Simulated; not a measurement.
**Run report: Mg₁₂BCl₃O₁₂, geometry relaxation (part 2 of 3)**

The same run, continued: Mg₁₂BCl₃O₁₂ (slab, 28 atoms in the cell); DFT PBEsol, scalar-relativistic, plane waves, PAW, PAW set soft_1, no spin polarisation; cutoff 420 eV, 2×2×1 k-mesh, Gaussian smearing of 0.05 eV. The structure derives from an entry of the Crystallography Open Database. The input holds or restrains some coordinates. It belongs to a series of runs on one base structure; here: end point B relaxed.

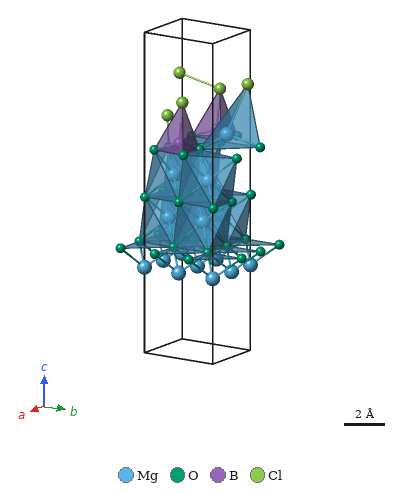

Fig. 1: The geometry at step 21 of the log (polyhedral view of the cell of the calculation, with the vacuum cut short, seen slightly off an axis; polyhedra are completed across the faces of the cell).

**Output, continued**
```
relax step   8: F+E_penalty+E_count = -33027.22983817 eV  Δ(F+E_penalty+E_count) = -7.148e-1 eV  max|allowed force component| = 9.214e-1 eV/Å  Δτ_max = 0.1946 Å  (11 SCF iters, dr2 threshold 1.00e-4 eV, accepted)
preconditioner: auto → LDOS  [insulator: Δε(μ)=0.140 eV  Ē_g=14.447 eV  σ=0.050 eV  W_gap=0.95  n_scr=98 (ndim 8)  ℏωp=18.5 eV  f_vac=0.403  D(μ)=1.64/eV (n_scr^D=4)  ε∞_Penn≈2.6  β→1.0]
relax step   9: F+E_penalty+E_count = -33027.63611876 eV  Δ(F+E_penalty+E_count) = -4.063e-1 eV  max|allowed force component| = 4.234e-1 eV/Å  Δτ_max = 0.2000 Å  (7 SCF iters, dr2 threshold 1.00e-4 eV, accepted)
preconditioner: auto → LDOS  [insulator: Δε(μ)=0.141 eV  Ē_g=14.397 eV  σ=0.050 eV  W_gap=0.95  n_scr=98 (ndim 8)  ℏωp=18.5 eV  f_vac=0.397  D(μ)=1.55/eV (n_scr^D=4)  ε∞_Penn≈2.7  β→1.0]
preconditioner: auto → Resta (q_TF=auto, 2.387 Å⁻¹)  ε∞=2.7  [insulator: Δε(μ)=0.192 eV  Ē_g=14.412 eV  σ=0.050 eV  W_gap=0.99  n_scr=98 (ndim 8)  ℏωp=18.5 eV  f_vac=0.397  D(μ)=0.28/eV (n_scr^D=0)  ε∞_Penn≈2.7  vacuum switching on, ρ_ref=1.5e-2 e/Å³  β→0.5]
relax step  10: F+E_penalty+E_count = -33027.88901805 eV  Δ(F+E_penalty+E_count) = -2.529e-1 eV  max|allowed force component| = 5.711e-1 eV/Å  Δτ_max = 0.2000 Å  (7 SCF iters, dr2 threshold 3.78e-5 eV, accepted)
preconditioner: auto → LDOS  [insulator: Δε(μ)=0.166 eV  Ē_g=14.329 eV  σ=0.050 eV  W_gap=0.98  n_scr=98 (ndim 8)  ℏωp=18.5 eV  f_vac=0.392  D(μ)=0.72/eV (n_scr^D=2)  ε∞_Penn≈2.7  β→1.0]
relax step  11: F+E_penalty+E_count = -33028.13425710 eV  Δ(F+E_penalty+E_count) = -2.452e-1 eV  max|allowed force component| = 1.197e0 eV/Å  Δτ_max = 0.1970 Å  (8 SCF iters, dr2 threshold 6.89e-5 eV, accepted)
preconditioner: auto → LDOS  [insulator: Δε(μ)=0.160 eV  Ē_g=14.302 eV  σ=0.050 eV  W_gap=0.98  n_scr=98 (ndim 8)  ℏωp=18.5 eV  f_vac=0.386  D(μ)=0.87/eV (n_scr^D=2)  ε∞_Penn≈2.7  β→1.0]
relax step  12: F+E_penalty+E_count = -33028.55123469 eV  Δ(F+E_penalty+E_count) = -4.170e-1 eV  max|allowed force component| = 1.829e0 eV/Å  Δτ_max = 0.1975 Å  (8 SCF iters, dr2 threshold 1.00e-4 eV, accepted)
preconditioner: auto → LDOS  [insulator: Δε(μ)=0.104 eV  Ē_g=14.336 eV  σ=0.050 eV  W_gap=0.86  n_scr=98 (ndim 8)  ℏωp=18.5 eV  f_vac=0.383  D(μ)=3.82/eV (n_scr^D=6)  ε∞_Penn≈2.7  β→1.0]
relax step  13: F+E_penalty+E_count = -33029.18424782 eV  Δ(F+E_penalty+E_count) = -6.330e-1 eV  max|allowed force component| = 2.261e0 eV/Å  Δτ_max = 0.1948 Å  (9 SCF iters, dr2 threshold 1.00e-4 eV, accepted)
preconditioner: auto → LDOS  [insulator: Δε(μ)=0.050 eV  Ē_g=14.353 eV  σ=0.050 eV  W_gap=0.52  n_scr=98 (ndim 8)  ℏωp=18.5 eV  f_vac=0.378  D(μ)=8.82/eV (n_scr^D=52)  ε∞_Penn≈2.7  β→1.0]
relax step  14: F+E_penalty+E_count = -33029.79140932 eV  Δ(F+E_penalty+E_count) = -6.072e-1 eV  max|allowed force component| = 2.275e0 eV/Å  Δτ_max = 0.1949 Å  (12 SCF iters, dr2 threshold 1.00e-4 eV, accepted)
preconditioner: auto → LDOS  [insulator: Δε(μ)=0.071 eV  Ē_g=14.439 eV  σ=0.050 eV  W_gap=0.69  n_scr=98 (ndim 8)  ℏωp=18.5 eV  f_vac=0.379  D(μ)=6.85/eV (n_scr^D=38)  ε∞_Penn≈2.6  β→1.0]
relax step  15: F+E_penalty+E_count = -33030.22088586 eV  Δ(F+E_penalty+E_count) = -4.295e-1 eV  max|allowed force component| = 1.376e0 eV/Å  Δτ_max = 0.2000 Å  (10 SCF iters, dr2 threshold 1.00e-4 eV, accepted)
preconditioner: auto → LDOS  [metal: Δε(μ)=0.045 eV  Ē_g=14.477 eV  σ=0.050 eV  W_gap=0.47  n_scr=98 (ndim 8)  ℏωp=18.5 eV  f_vac=0.375  D(μ)=9.25/eV (n_scr^D=52)  β→1.0]
relax step  16: F+E_penalty+E_count = -33030.41159017 eV  Δ(F+E_penalty+E_count) = -1.907e-1 eV  max|allowed force component| = 2.149e0 eV/Å  Δτ_max = 0.1902 Å  (10 SCF iters, dr2 threshold 1.00e-4 eV, accepted)
preconditioner: auto → LDOS  [insulator: Δε(μ)=0.062 eV  Ē_g=14.488 eV  σ=0.050 eV  W_gap=0.62  n_scr=98 (ndim 8)  ℏωp=18.5 eV  f_vac=0.372  D(μ)=7.69/eV (n_scr^D=52)  ε∞_Penn≈2.6  β→1.0]
relax step  17: F+E_penalty+E_count = -33030.64195550 eV  Δ(F+E_penalty+E_count) = -2.304e-1 eV  max|allowed force component| = 9.339e-1 eV/Å  Δτ_max = 0.2000 Å  (9 SCF iters, dr2 threshold 1.00e-4 eV, accepted)
preconditioner: auto → LDOS  [insulator: Δε(μ)=0.078 eV  Ē_g=14.468 eV  σ=0.050 eV  W_gap=0.73  n_scr=98 (ndim 8)  ℏωp=18.5 eV  f_vac=0.370  D(μ)=6.15/eV (n_scr^D=38)  ε∞_Penn≈2.6  β→1.0]
relax step  18: F+E_penalty+E_count = -33030.82811534 eV  Δ(F+E_penalty+E_count) = -1.862e-1 eV  max|allowed force component| = 9.413e-1 eV/Å  Δτ_max = 0.1917 Å  (9 SCF iters, dr2 threshold 1.00e-4 eV, accepted)
preconditioner: auto → LDOS  [insulator: Δε(μ)=0.061 eV  Ē_g=14.428 eV  σ=0.050 eV  W_gap=0.56  n_scr=98 (ndim 8)  ℏωp=18.5 eV  f_vac=0.368  D(μ)=15.42/eV (n_scr^D=110)  ε∞_Penn≈2.6  β→1.0]
relax step  19: F+E_penalty+E_count = -33031.04891975 eV  Δ(F+E_penalty+E_count) = -2.208e-1 eV  max|allowed force component| = 1.137e0 eV/Å  Δτ_max = 0.1953 Å  (8 SCF iters, dr2 threshold 1.00e-4 eV, accepted)
preconditioner: auto → LDOS  [insulator: Δε(μ)=0.056 eV  Ē_g=14.389 eV  σ=0.050 eV  W_gap=0.58  n_scr=98 (ndim 8)  ℏωp=18.5 eV  f_vac=0.366  D(μ)=29.06/eV (n_scr^D=276)  ε∞_Penn≈2.7  β→1.0]
  greatest PAW one-centre occupation: 1.000 electrons in one spin orbital (limit 2), on the Mg atom at site 10 (counted from 0), in its partial waves of l = 1
relax step  20: F+E_penalty+E_count = -33031.28917986 eV  Δ(F+E_penalty+E_count) = -2.403e-1 eV  max|allowed force component| = 1.056e0 eV/Å  Δτ_max = 0.1951 Å  (8 SCF iters, dr2 threshold 1.00e-4 eV, accepted)
preconditioner: auto → LDOS  [metal: Δε(μ)=0.030 eV  Ē_g=14.345 eV  σ=0.050 eV  W_gap=0.32  n_scr=98 (ndim 8)  ℏωp=18.5 eV  f_vac=0.366  D(μ)=36.52/eV (n_scr^D=422)  β→1.0]
relax step  21: F+E_penalty+E_count = -33031.54184412 eV  Δ(F+E_penalty+E_count) = -2.527e-1 eV  max|allowed force component| = 7.219e-1 eV/Å  Δτ_max = 0.1950 Å  (9 SCF iters, dr2 threshold 1.00e-4 eV, accepted)
preconditioner: auto → LDOS  [metal: Δε(μ)=0.008 eV  Ē_g=14.193 eV  σ=0.050 eV  W_gap=0.09  n_scr=98 (ndim 8)  ℏωp=18.5 eV  f_vac=0.365  D(μ)=33.62/eV (n_scr^D=350)  β→1.0]
relax step  22: F+E_penalty+E_count = -33031.74126843 eV  Δ(F+E_penalty+E_count) = -1.994e-1 eV  max|allowed force component| = 4.619e-1 eV/Å  Δτ_max = 0.1984 Å  (12 SCF iters, dr2 threshold 1.00e-4 eV, accepted)
preconditioner: auto → LDOS  [metal: Δε(μ)=0.033 eV  Ē_g=14.090 eV  σ=0.050 eV  W_gap=0.35  n_scr=98 (ndim 8)  ℏωp=18.5 eV  f_vac=0.363  D(μ)=30.95/eV (n_scr^D=302)  β→1.0]
relax step  23: F+E_penalty+E_count = -33031.83399589 eV  Δ(F+E_penalty+E_count) = -9.273e-2 eV  max|allowed force component| = 2.676e-1 eV/Å  Δτ_max = 0.2000 Å  (12 SCF iters, dr2 threshold 8.73e-5 eV, accepted)
preconditioner: auto → LDOS  [insulator: Δε(μ)=0.329 eV  Ē_g=14.065 eV  σ=0.050 eV  W_gap=0.80  n_scr=98 (ndim 8)  ℏωp=18.5 eV  f_vac=0.363  D(μ)=21.06/eV (n_scr^D=190)  ε∞_Penn≈2.7  β→1.0]
relax step  24: F+E_penalty+E_count = -33031.90308827 eV  Δ(F+E_penalty+E_count) = -6.909e-2 eV  max|allowed force component| = 2.629e-1 eV/Å  Δτ_max = 0.1950 Å  (19 SCF iters, dr2 threshold 2.40e-5 eV, accepted)
preconditioner: auto → LDOS  [insulator: Δε(μ)=0.872 eV  Ē_g=14.017 eV  σ=0.050 eV  W_gap=0.65  n_scr=98 (ndim 8)  ℏωp=18.5 eV  f_vac=0.366  D(μ)=21.77/eV (n_scr^D=214)  ε∞_Penn≈2.7  β→1.0]
relax step  25: F+E_penalty+E_count = -33031.98048742 eV  Δ(F+E_penalty+E_count) = -7.740e-2 eV  max|allowed force component| = 2.806e-1 eV/Å  Δτ_max = 0.1951 Å  (10 SCF iters, dr2 threshold 2.32e-5 eV, accepted)
preconditioner: auto → LDOS  [insulator: Δε(μ)=0.091 eV  Ē_g=13.976 eV  σ=0.050 eV  W_gap=0.79  n_scr=98 (ndim 8)  ℏωp=18.5 eV  f_vac=0.366  D(μ)=8.41/eV (n_scr^D=52)  ε∞_Penn≈2.8  β→1.0]
relax step  26: F+E_penalty+E_count = -33032.02560055 eV  Δ(F+E_penalty+E_count) = -4.511e-2 eV  max|allowed force component| = 5.775e-1 eV/Å  Δτ_max = 0.1964 Å  (9 SCF iters, dr2 threshold 7.60e-5 eV, accepted)
preconditioner: auto → LDOS  [insulator: Δε(μ)=0.917 eV  Ē_g=14.050 eV  σ=0.050 eV  W_gap=0.57  n_scr=98 (ndim 8)  ℏωp=18.5 eV  f_vac=0.366  D(μ)=19.48/eV (n_scr^D=166)  ε∞_Penn≈2.7  β→1.0]
relax step  27: F+E_penalty+E_count = -33032.05976171 eV  Δ(F+E_penalty+E_count) = -3.416e-2 eV  max|allowed force component| = 1.917e-1 eV/Å  Δτ_max = 0.1136 Å  (9 SCF iters, dr2 threshold 1.00e-4 eV, accepted)
preconditioner: auto → LDOS  [metal: Δε(μ)=0.050 eV  Ē_g=14.016 eV  σ=0.050 eV  W_gap=0.46  n_scr=98 (ndim 8)  ℏωp=18.5 eV  f_vac=0.364  D(μ)=17.23/eV (n_scr^D=134)  β→1.0]
relax step  28: F+E_penalty+E_count = -33032.06624449 eV  Δ(F+E_penalty+E_count) = -6.483e-3 eV  max|allowed force component| = 2.951e-1 eV/Å  Δτ_max = 0.1528 Å  (12 SCF iters, dr2 threshold 4.05e-6 eV, accepted)
preconditioner: auto → LDOS  [insulator: Δε(μ)=1.315 eV  Ē_g=14.077 eV  σ=0.050 eV  W_gap=0.56  n_scr=98 (ndim 8)  ℏωp=18.5 eV  f_vac=0.362  D(μ)=19.42/eV (n_scr^D=164)  ε∞_Penn≈2.7  β→1.0]
relax step  29: F+E_penalty+E_count = -33032.08127940 eV  Δ(F+E_penalty+E_count) = -1.503e-2 eV  max|allowed force component| = 2.134e-1 eV/Å  Δτ_max = 0.1001 Å  (11 SCF iters, dr2 threshold 9.59e-6 eV, accepted)
preconditioner: auto → LDOS  [insulator: Δε(μ)=1.452 eV  Ē_g=14.098 eV  σ=0.050 eV  W_gap=0.62  n_scr=98 (ndim 8)  ℏωp=18.5 eV  f_vac=0.361  D(μ)=20.34/eV (n_scr^D=190)  ε∞_Penn≈2.7  β→1.0]
relax step  30: F+E_penalty+E_count = -33032.09000603 eV  Δ(F+E_penalty+E_count) = -8.727e-3 eV  max|allowed force component| = 8.608e-2 eV/Å  Δτ_max = 0.0940 Å  (8 SCF iters, dr2 threshold 2.38e-5 eV, accepted)
preconditioner: auto → LDOS  [insulator: Δε(μ)=1.553 eV  Ē_g=14.112 eV  σ=0.050 eV  W_gap=0.60  n_scr=98 (ndim 8)  ℏωp=18.5 eV  f_vac=0.359  D(μ)=20.09/eV (n_scr^D=190)  ε∞_Penn≈2.7  β→1.0]
relax step  31: F+E_penalty+E_count = -33032.09063113 eV  Δ(F+E_penalty+E_count) = -6.251e-4 eV  max|allowed force component| = 5.858e-2 eV/Å  Δτ_max = 0.0740 Å  (12 SCF iters, dr2 threshold 1.21e-6 eV, accepted)
preconditioner: auto → LDOS  [metal: Δε(μ)=0.046 eV  Ē_g=14.094 eV  σ=0.050 eV  W_gap=0.41  n_scr=98 (ndim 8)  ℏωp=18.5 eV  f_vac=0.359  D(μ)=18.36/eV (n_scr^D=134)  β→1.0]
relax step  32: F+E_penalty+E_count = -33032.09110611 eV  Δ(F+E_penalty+E_count) = -4.750e-4 eV  max|allowed force component| = 1.989e-2 eV/Å  Δτ_max = 0.0228 Å  (12 SCF iters, accepted)
Free energy (F): -33032.091106 eV
Harris-Foulkes:  -33032.091106 eV  (|F-HF|=6.81e-8)
Internal energy: -33032.067779 eV  (E = F + TS)
E sigma→0 (E₀):  -33032.079443 eV
Entropy (-TS):   -0.023327 eV (-0.833 meV/atom)
Fermi energy:    2.542328 eV
--- Per-component energies (eV) ---
  E_band       = -4945.730182
  E_kinetic    = 3450.012376
  E_local      = -140762.479136  (includes V_loc(G=0)·N_el)
  E_nonlocal   = 3083.191661
  E_hartree    = 66111.637946
  E_xc         = -1545.482102
  E_vxc        = -1924.247803  (∫ρ·V_xc dr)
  E_paw        = -7352.776324  (= ΣΔE_a)
  E_vpaw       = -1015.436353  (= ΣTr[D̂ρ^β])
  E_aug_tail   = 0.007287  (compensation charges beyond the density's cutoff)
  E_ewald      = 43982.440703
  E_core_change = 1.379810  (= ΣΔE_core)
  E_smearing   = -0.023327  (= −TS)
  E_closure    = -0.000000  (closes the sum)
  Σ components = -33032.091106   (vs F -33032.091106, Δ=0.00e0)
--- Forces (eV/Å), atoms counted from 1 ---
  atom   1  Mg     0.04251320    -0.02460716    -0.83695365
[...]
  atom   2  O     -0.00905181     0.00264040     0.89077946
  atom   3  Mg    -0.00196089     0.00085222    -0.73424482
  atom   4  O     -0.15804213     0.08942166     0.78677025
  atom   5  Mg    -0.04281966    -0.02654466    -0.83404885
  atom   6  O      0.00431534    -0.18045483     0.78135628
  atom   7  Mg     0.00156785     0.05013128    -0.83433398
  atom   8  O      0.15609101     0.08331159     0.78339870
  atom   9  Mg     0.00398062     0.00056562    -0.00717287
  atom  10  O      0.00002113    -0.00028802     0.00188631
  atom  11  Mg    -0.00104746     0.00114593    -0.00038410
  atom  12  O     -0.00419101     0.00105325     0.00320182
  atom  13  Mg    -0.00003409    -0.00159363    -0.00646644
  atom  14  O     -0.00286819    -0.00361386     0.00444820
  atom  15  Mg     0.00470762     0.00428181    -0.00745621
  atom  16  O      0.00031961     0.00207969     0.00548184
  atom  17  Mg    -0.00247693     0.00106418     0.00375000
  atom  18  O     -0.00079509     0.00106859     0.01988908
  atom  19  Mg    -0.00965559     0.00179696     0.01010016
  atom  20  O      0.00322418    -0.00389914    -0.00764662
  atom  21  Mg     0.00643676    -0.00238534     0.00532020
  atom  22  O     -0.00422896    -0.00059645     0.00368920
  atom  23  Mg     0.00487284    -0.00276591    -0.00144669
  atom  24  O      0.00531452     0.00506903    -0.00018902
  atom  25  B     -0.00199357     0.00138528    -0.00697183
  atom  26  Cl     0.00439497     0.00086462    -0.01228199
  atom  27  Cl    -0.00317897     0.00153232    -0.01167486
  atom  28  Cl     0.00460625    -0.00148294     0.00118030
  max |Σ_I F_I| component: 3.25e-5 eV/Å
--- Relaxed structure (32 steps of the walk, 32 accepted, 0 SCFs on fresh bases) ---
  F+E_penalty+E_count = -33032.09110611 eV   max|allowed force component| = 1.989e-2 eV/Å
  atoms:
    - { symbol: Mg, position: [0.0, 0.0, 0.05380851] }
    - { symbol: O, position: [0.33333337999999996, 0.83333332, 0.11390638] }
    - { symbol: Mg, position: [2.0000000044984034e-8, 0.49999998999999995, 0.05380851] }
    - { symbol: O, position: [0.3333333600000001, 0.33333333, 0.11390638] }
    - { symbol: Mg, position: [0.50000002, 0.0, 0.05380851] }
    - { symbol: O, position: [0.8333334000000001, 0.83333332, 0.11390638] }
    - { symbol: Mg, position: [0.5000000400000002, 0.49999998999999995, 0.05380851] }
    - { symbol: O, position: [0.83333339, 0.33333333, 0.11390638] }
    - { symbol: Mg, position: [0.6612009334302257, 0.6692698399584249, 0.19049420879687182] }
    - { symbol: O, position: [0.9993837894222026, 0.5001583604190761, 0.2524495716007577] }
    - { symbol: Mg, position: [0.6667984144383318, 0.16649395199817146, 0.1861361765778992] }
    - { symbol: O, position: [0.9914316066937687, 1.0041281220058464, 0.2493745492196996] }
    - { symbol: Mg, position: [0.16919238666048342, 0.6696987207742431, 0.19071655612968713] }
    - { symbol: O, position: [0.504364906292857, 0.49199466813245085, 0.24913377720919602] }
    - { symbol: Mg, position: [0.16920079826257933, 0.1607919513348658, 0.1907237503360099] }
    - { symbol: O, position: [0.5044040434546319, 0.0034031785667887754, 0.24912374290414363] }
    - { symbol: Mg, position: [0.33711714039832497, 0.33127858267376026, 0.31736198352782835] }
    - { symbol: O, position: [0.6669010120418626, 0.16631777716512175, 0.3794159314993065] }
    - { symbol: Mg, position: [0.332117295512975, 0.8337703133073087, 0.4409441259722561] }
    - { symbol: O, position: [0.7167835117970428, 0.6413246686573111, 0.3992193339150024] }
    - { symbol: Mg, position: [0.831780096636594, 0.3321196377644612, 0.3184222925510902] }
    - { symbol: O, position: [0.14624747945392713, 0.21084937220179797, 0.39480938844591984] }
    - { symbol: Mg, position: [0.8318085619534332, 0.835653808861188, 0.31845910557106044] }
    - { symbol: O, position: [0.14618985111697763, 0.6423648242540589, 0.39487686927493265] }
    - { symbol: B, position: [0.006334961926381194, 0.49651768263191215, 0.414574032526144] }
    - { symbol: Cl, position: [-0.35067286064455266, 1.1748803789163913, 0.4676651294011855] }
    - { symbol: Cl, position: [0.1677079548847877, -0.08443359363910778, 0.5631368559114617] }
    - { symbol: Cl, position: [0.12282449323587441, 0.4379819597261295, 0.5562451011156617] }
```

**Trajectory as extended XYZ (Å, eV, eV/Å), 8 of the 32 frames kept, from step=1 to step=32**
```
28
Lattice="5.4716 0.0000 0.0000 2.7358 4.7385 0.0000 0.0000 0.0000 18.5844" Properties=species:S:1:pos:R:3:forces:R:3 step=1 energy=-33012.00124
Mg    0.0000    0.0000    1.0000    0.0037  -0.0025  -2.9284
O     4.1037    3.9488    2.1169   -0.0058  -0.0037  -0.3090
Mg    1.3679    2.3693    1.0000    0.0006  -0.0002  -2.9297
O     2.7358    1.5795    2.1169    0.0080  -0.0004  -0.3258
Mg    2.7358    0.0000    1.0000   -0.0012   0.0007  -2.9279
O     6.8395    3.9488    2.1169   -0.0005  -0.0015  -0.3027
Mg    4.1037    2.3693    1.0000   -0.0019   0.0013  -2.9297
O     5.4716    1.5795    2.1169    0.0007   0.0034  -0.3055
Mg    5.4716    3.1590    3.2338    0.0002   0.0086   0.9789
O     6.8395    2.3693    4.3507    0.1935  -0.1154  -0.8968
Mg    4.1037    0.7898    3.2338   -0.0182   0.0019   0.9253
O     8.2074    4.7385    4.3507    0.0438   0.0041  -0.8851
Mg    2.7358    3.1590    3.2338    0.0008  -0.0109   0.9184
O     4.1037    2.3693    4.3507   -0.0855  -0.0876  -0.8676
Mg    1.3679    0.7898    3.2338    0.0173  -0.0012   0.9157
O     2.7358    0.0000    4.3507   -0.1043   0.0637  -0.9652
Mg    2.7358    1.5795    5.4675    0.3830   0.0033   1.7886
O     4.1037    0.7898    6.5844    1.9649  -0.5928  -0.8955
Mg    4.1037    3.9488    5.4675    0.3584  -0.4111   2.3471
O     5.4716    3.1590    6.5844    2.0056  -2.3367   1.3669
Mg    5.4716    1.5795    5.4675   -0.3472   0.2908   2.5803
O     1.3679    0.7898    6.5844   -0.6723   1.1946  -4.9266
Mg    6.8395    3.9488    5.4675   -0.2460  -0.0093   2.0685
O     2.7358    3.1590    6.5844   -0.5612  -0.4906  -4.9682
B     1.3679    2.3693    7.8344   -1.2181   1.2381  -1.9999
Cl    0.4560    5.0018    7.9544    5.8372   0.6473   1.7152
Cl    1.3720    0.6293    8.2954   -6.8318   1.1724   7.8877
Cl    2.8727    3.2428    8.2954   -0.7232  -0.5661   5.8698
```

Time and hardware: a run of the PBEsol relaxation behind this (28 atoms in its input) took 5.1 min (wall time) on 2 threads of Arm Neoverse V1, with a peak memory of 1 GiB. The command was `dft run input.yaml --threads 2 --pin off --max-ram 5120MiB --backend cpu --events-out ev --progress --plain --runs-dir out`. The host was shared, and the program was a development build.
